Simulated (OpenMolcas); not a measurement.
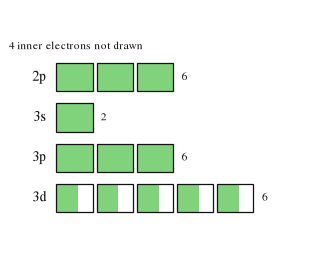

The outer shells of the leading configuration of the lowest level: a box for each of the 2l + 1 orbitals, shaded by the share of the shell that is filled, with the electron count at the right.

## Multiconfigurational calculation: Ni⁴⁺ (part 1 of 2)

Ni⁴⁺, among 6 point charges of −1.76 e at 1.97 Å, octahedron (Oh), whose field is part of the energies. Computed at this level: state-averaged CASSCF, active space 6 electrons in the shell 3d, basis ANO-RCC-VDZP, DKH2 scalar Hamiltonian, spin-orbit coupling by RASSI with atomic mean-field integrals (OpenMolcas).

## Key numbers

| quantity | value |
| --- | --- |
| outcome | converged |
| energy of the lowest spin-free term | −1526.35298 hartree |
| energy of the lowest spin-orbit level | −1526.35658 hartree |
| largest spread among components of a term | 0.0 cm⁻¹ |
| hardware | 1 thread of Arm Neoverse V2, 24 GiB of memory available, shared host |
| wall time | 19 s |

## Notes

Without dynamic correlation the splittings between terms come out too large, often by 20 to 50 %. Caveats: point charges lack covalency, field too small at true ligand charges; small active space favours high spin, ground spin may be wrong.

## Input
```
&GATEWAY
Coord
1

Ni 0.0 0.0 0.0
Basis=ANO-RCC-VDZP
Group=XYZ
NoMove
AngMom=0.0 0.0 0.0
AMFI
XField
3 Angstrom 0
1.970000 0.000000 0.000000 -1.760000
0.000000 1.970000 0.000000 -1.760000
0.000000 0.000000 1.970000 -1.760000
&SEWARD
&RASSCF
FileOrb=start.orb
Symmetry=1
Spin=5
nActEl=6 0 0
Inactive=3 6
Ras2=5 0
CIRoot=5 5 1
SDav=5
CIMx=300
Iter=120 100
PrWF=0.3
OrbListing=Nothing
MaxOrb=0
>>> COPY $Project.JobIph JOB001
&RASSCF
FileOrb=start.orb
Symmetry=1
Spin=3
nActEl=6 0 0
Inactive=3 6
Ras2=5 0
CIRoot=45 45 1
SDav=45
CIMx=300
Iter=120 100
PrWF=0.3
OrbListing=Nothing
MaxOrb=0
>>> COPY $Project.JobIph JOB002
&RASSCF
FileOrb=start.orb
Symmetry=1
Spin=1
nActEl=6 0 0
Inactive=3 6
Ras2=5 0
CIRoot=50 50 1
SDav=50
CIMx=300
Iter=120 100
PrWF=0.3
OrbListing=Nothing
MaxOrb=0
>>> COPY $Project.JobIph JOB003
&RASSI
NrOfJobIphs=3 5 45 50
1 2 3 4 5
1 2 3 4 5 6 7 8 9 10 11 12 13 14 15 16 17 18 19 20 21 22 23 24 25 26 27
28 29 30 31 32 33 34 35 36 37 38 39 40 41 42 43 44 45
1 2 3 4 5 6 7 8 9 10 11 12 13 14 15 16 17 18 19 20 21 22 23 24 25 26 27
28 29 30 31 32 33 34 35 36 37 38 39 40 41 42 43 44 45 46 47 48 49 50
IphNames
JOB001
JOB002
JOB003
EJob
SpinOrbit
DIPRint=1.0
SOCoupling=1000.0
Subsets=2
Property=9
'ANGMOM' 1 'ANGMOM' 2 'ANGMOM' 3 'MLTPL  1' 1 'MLTPL  1' 2 'MLTPL  1' 3
'AMFI' 1 'AMFI' 2 'AMFI' 3
SOProperty=3
'ANGMOM' 1 'ANGMOM' 2 'ANGMOM' 3
```

The file start.orb holds starting orbitals from an earlier step. A driver script formed the levels outside the program, from RASSI's spin-orbit matrix and the active-space energies, averaged over the components of each term or state.

Command:
```bash
OMP_NUM_THREADS=1 MOLCAS_MEM=1689 MOLCAS_PROJECT=a pymolcas a.inp > a.log  # once for each step of the input, in one work folder
```

## Output (extracts)
```
--- SEWARD ---
Basis set label: NI.ANO-RCC...5S4P2D1F.

      Electronic valence basis set:
      ------------------
      Associated Effective Charge  28.000000 au
      Associated Actual Charge     28.000000 au
      Nuclear Model: Point charge

      Shell  nPrim  nBasis  Cartesian Spherical Contaminant
         s      21       5        X
         p      15       4        X
         d      10       2                 X
         f       6       1                 X
                  Relativistic Douglas-Kroll-Hess integrals:
                    - DKH order of Hamiltonian: 2
                    - DKH order of Properties : 0
                  Atomic mean-field integrals
--- RASSCF ---
Wave function specifications:
      -----------------------------

      Number of closed shell electrons          18
      Number of electrons in active shells       6
      Max number of holes in RAS1 space          0
      Max nr of electrons in RAS3 space          0
      Number of inactive orbitals                9
      Number of active orbitals                  5
      Number of secondary orbitals              20
      Spin quantum number                      2.0
      State symmetry                             1
Orbital specifications:
      -----------------------

      Symmetry species                           1   2
                                                ag  au
      Frozen orbitals                            0   0
      Inactive orbitals                          3   6
      Active orbitals                            5   0
      RAS1 orbitals                              0   0
      RAS2 orbitals                              5   0
      RAS3 orbitals                              0   0
      Secondary orbitals                         7  13
      Deleted orbitals                           0   0
      Number of basis functions                 15  19
      Number of CSFs                             5
      Number of root(s) required                 5
      Iter CI   SX   CI       RASSCF       Energy    max ROT     max BLB   max BLB  Level Ln srch  Step   QN
          iter iter root      energy       change     param      element    value   shift minimum  type update
 Nr of preliminary CI iterations:   1
      Total energies have been shifted. Add                -1000.00 au
        1   1    5    0  -525.45819792    0.00E+00  -2.09E-01*   8  15 1  8.76E-01*  0.00   0.00    SX    NO
        2   1    5    0  -526.30178442   -8.44E-01*  3.85E-02    6  12 2  4.08E-01*  0.00   0.00    SX    NO
        3   1    5    0  -526.33797760   -3.62E-02*  3.28E-02    6  12 2 -9.87E-02*  0.00   0.00    SX    NO
        4   1    5    0  -526.34539343   -7.42E-03* -1.78E-02    5  11 2  7.48E-02*  0.00   0.00    SX    NO
        5   1    4    0  -526.34766882   -2.28E-03* -6.56E-03    6  12 2 -4.16E-02*  0.00   0.63    QN   YES
        6   1    4    0  -526.34893934   -1.27E-03*  3.00E-04    4  11 1  1.17E-03*  0.00   1.04    QN   YES
        7   1    3    0  -526.34894122   -1.88E-06* -4.04E-06    4  10 2  5.61E-05   0.00   1.00    QN   YES
        8   1    3    0  -526.34894122   -1.27E-09  -5.87E-07    5  11 2  6.83E-06   0.00   1.14    QN   YES
      Convergence after  8 iterations
        9   1    3    0  -526.34894122   -2.16E-11  -5.87E-07    3   9 1 -2.01E-08   0.00   1.14    QN   YES
      Natural orbitals and occupation numbers for root  1
      sym 1:   2.000000   1.000000   1.000000   1.000000   1.000000
      Natural orbitals and occupation numbers for root  2
      sym 1:   1.000000   2.000000   1.000000   1.000000   1.000000
      Natural orbitals and occupation numbers for root  3
      sym 1:   1.000000   2.000000   1.000000   1.000000   1.000000
::    RASSCF root number  1 Total energy:  -1526.35297902
::    RASSCF root number  2 Total energy:  -1526.35297902
::    RASSCF root number  3 Total energy:  -1526.35297902
::    RASSCF root number  4 Total energy:  -1526.34288451
::    RASSCF root number  5 Total energy:  -1526.34288451
--- RASSCF ---
Wave function specifications:
      -----------------------------

      Number of closed shell electrons          18
      Number of electrons in active shells       6
      Max number of holes in RAS1 space          0
      Max nr of electrons in RAS3 space          0
      Number of inactive orbitals                9
      Number of active orbitals                  5
      Number of secondary orbitals              20
      Spin quantum number                      1.0
      State symmetry                             1
Orbital specifications:
      -----------------------

      Symmetry species                           1   2
                                                ag  au
      Frozen orbitals                            0   0
      Inactive orbitals                          3   6
      Active orbitals                            5   0
      RAS1 orbitals                              0   0
      RAS2 orbitals                              5   0
      RAS3 orbitals                              0   0
      Secondary orbitals                         7  13
      Deleted orbitals                           0   0
      Number of basis functions                 15  19
      Number of CSFs                            45
      Number of root(s) required                45
      Iter CI   SX   CI       RASSCF       Energy    max ROT     max BLB   max BLB  Level Ln srch  Step   QN
          iter iter root      energy       change     param      element    value   shift minimum  type update
 Nr of preliminary CI iterations:   1
      Total energies have been shifted. Add                -1000.00 au
        1   1    3    0  -526.14545254    0.00E+00  -8.70E-03    8  15 1 -2.39E-02*  0.00   0.00    SX    NO
        2   1    4    0  -526.14608736   -6.35E-04*  3.49E-03    6  12 2 -1.89E-02*  0.00   0.00    SX    NO
        3   1    4    0  -526.14620563   -1.18E-04* -2.29E-03    6  12 2  8.98E-03*  0.00   0.00    SX    NO
        4   1    4    0  -526.14624571   -4.01E-05*  1.34E-03    6  12 2 -5.65E-03*  0.00   0.00    SX    NO
        5   1    4    0  -526.14626007   -1.44E-05* -5.03E-04    6  12 2  3.34E-03*  0.00   0.63    QN   YES
        6   1    3    0  -526.14626802   -7.95E-06* -1.06E-06    8  15 1 -4.35E-06   0.00   1.00    QN   YES
        7   1    2    0  -526.14626802   -2.55E-11   2.67E-08    6  12 2 -2.29E-07   0.00   1.01    QN   YES
      Convergence after  7 iterations
        8   1    2    0  -526.14626802    2.05E-12   2.67E-08    6  12 2 -3.23E-08   0.00   1.01    QN   YES
      Natural orbitals and occupation numbers for root  1
      sym 1:   1.599872   1.543741   0.938804   1.329088   0.588496
      Natural orbitals and occupation numbers for root  2
      sym 1:   1.290756   1.594572   0.522399   1.582939   1.009335
      Natural orbitals and occupation numbers for root  3
      sym 1:   1.597972   1.535338   0.920577   1.340491   0.605622
::    RASSCF root number  1 Total energy:  -1526.22298614
::    RASSCF root number  2 Total energy:  -1526.22298614
::    RASSCF root number  3 Total energy:  -1526.22298614
::    RASSCF root number  4 Total energy:  -1526.22005175
::    RASSCF root number  5 Total energy:  -1526.22005175
::    RASSCF root number  6 Total energy:  -1526.22005175
::    RASSCF root number  7 Total energy:  -1526.21481217
::    RASSCF root number  8 Total energy:  -1526.21481217
::    RASSCF root number  9 Total energy:  -1526.21481217
::    RASSCF root number 10 Total energy:  -1526.21349476
::    RASSCF root number 11 Total energy:  -1526.21349476
::    RASSCF root number 12 Total energy:  -1526.20330062
::    RASSCF root number 13 Total energy:  -1526.20330062
::    RASSCF root number 14 Total energy:  -1526.20330062
::    RASSCF root number 15 Total energy:  -1526.19661565
::    RASSCF root number 16 Total energy:  -1526.19661565
::    RASSCF root number 17 Total energy:  -1526.19661565
::    RASSCF root number 18 Total energy:  -1526.19439127
::    RASSCF root number 19 Total energy:  -1526.19439127
::    RASSCF root number 20 Total energy:  -1526.19439127
::    RASSCF root number 21 Total energy:  -1526.19395595
::    RASSCF root number 22 Total energy:  -1526.18618144
::    RASSCF root number 23 Total energy:  -1526.18618144
::    RASSCF root number 24 Total energy:  -1526.18618144
::    RASSCF root number 25 Total energy:  -1526.18122116
::    RASSCF root number 26 Total energy:  -1526.18122116
::    RASSCF root number 27 Total energy:  -1526.17757239
::    RASSCF root number 28 Total energy:  -1526.17757239
::    RASSCF root number 29 Total energy:  -1526.17757239
::    RASSCF root number 30 Total energy:  -1526.17687237
--- RASSCF ---
Wave function specifications:
      -----------------------------

      Number of closed shell electrons          18
      Number of electrons in active shells       6
      Max number of holes in RAS1 space          0
      Max nr of electrons in RAS3 space          0
      Number of inactive orbitals                9
      Number of active orbitals                  5
      Number of secondary orbitals              20
      Spin quantum number                      0.0
      State symmetry                             1
Orbital specifications:
      -----------------------

      Symmetry species                           1   2
                                                ag  au
      Frozen orbitals                            0   0
      Inactive orbitals                          3   6
      Active orbitals                            5   0
      RAS1 orbitals                              0   0
      RAS2 orbitals                              5   0
      RAS3 orbitals                              0   0
      Secondary orbitals                         7  13
      Deleted orbitals                           0   0
      Number of basis functions                 15  19
      Number of CSFs                            50
      Number of root(s) required                50
      Iter CI   SX   CI       RASSCF       Energy    max ROT     max BLB   max BLB  Level Ln srch  Step   QN
          iter iter root      energy       change     param      element    value   shift minimum  type update
 Nr of preliminary CI iterations:   1
      Total energies have been shifted. Add                -1000.00 au
        1   1    3    0  -526.04533936    0.00E+00   4.43E-03    8  15 1 -1.17E-02*  0.00   0.00    SX    NO
        2   1    4    0  -526.04549807   -1.59E-04*  1.81E-03    6  12 2 -9.47E-03*  0.00   0.00    SX    NO
        3   1    4    0  -526.04552764   -2.96E-05* -1.19E-03    6  12 2  4.50E-03*  0.00   0.00    SX    NO
        4   1    4    0  -526.04553775   -1.01E-05* -6.99E-04    6  12 2 -2.84E-03*  0.00   0.00    SX    NO
        5   1    4    0  -526.04554138   -3.63E-06* -2.63E-04    6  12 2  1.68E-03*  0.00   0.63    QN   YES
        6   1    2    0  -526.04554341   -2.03E-06* -3.72E-07    5  12 1 -1.34E-06   0.00   1.00    QN   YES
        7   1    2    0  -526.04554341   -1.59E-12   2.03E-08    6  12 2 -1.60E-07   0.00   2.50    QN   YES
      Convergence after  7 iterations
        8   1    2    0  -526.04554341   -6.82E-13   2.03E-08    6  12 2 -1.52E-08   0.00   2.50    QN   YES
      Natural orbitals and occupation numbers for root  1
      sym 1:   1.811842   0.282236   1.811842   1.811842   0.282236
      Natural orbitals and occupation numbers for root  2
      sym 1:   1.852847   1.860535   1.014236   0.273746   0.998635
      Natural orbitals and occupation numbers for root  3
      sym 1:   1.862114   1.019138   1.846420   0.993948   0.278380
::    RASSCF root number  1 Total energy:  -1526.16316983
::    RASSCF root number  2 Total energy:  -1526.15881812
::    RASSCF root number  3 Total energy:  -1526.15881812
::    RASSCF root number  4 Total energy:  -1526.15881812
::    RASSCF root number  5 Total energy:  -1526.15458671
::    RASSCF root number  6 Total energy:  -1526.15458671
::    RASSCF root number  7 Total energy:  -1526.15458671
::    RASSCF root number  8 Total energy:  -1526.14749219
::    RASSCF root number  9 Total energy:  -1526.14749219
::    RASSCF root number 10 Total energy:  -1526.14738659
::    RASSCF root number 11 Total energy:  -1526.14623842
::    RASSCF root number 12 Total energy:  -1526.14623842
::    RASSCF root number 13 Total energy:  -1526.14623842
::    RASSCF root number 14 Total energy:  -1526.14352275
::    RASSCF root number 15 Total energy:  -1526.14105748
::    RASSCF root number 16 Total energy:  -1526.14105748
::    RASSCF root number 17 Total energy:  -1526.14105748
::    RASSCF root number 18 Total energy:  -1526.13857386
::    RASSCF root number 19 Total energy:  -1526.13857386
::    RASSCF root number 20 Total energy:  -1526.13251869
::    RASSCF root number 21 Total energy:  -1526.13251869
::    RASSCF root number 22 Total energy:  -1526.13251869
::    RASSCF root number 23 Total energy:  -1526.10392228
::    RASSCF root number 24 Total energy:  -1526.09198006
::    RASSCF root number 25 Total energy:  -1526.09198006
::    RASSCF root number 26 Total energy:  -1526.09198006
::    RASSCF root number 27 Total energy:  -1526.08276982
::    RASSCF root number 28 Total energy:  -1526.08276982
::    RASSCF root number 29 Total energy:  -1526.04884578
::    RASSCF root number 30 Total energy:  -1526.04718979
```

(Continued in part 2.)
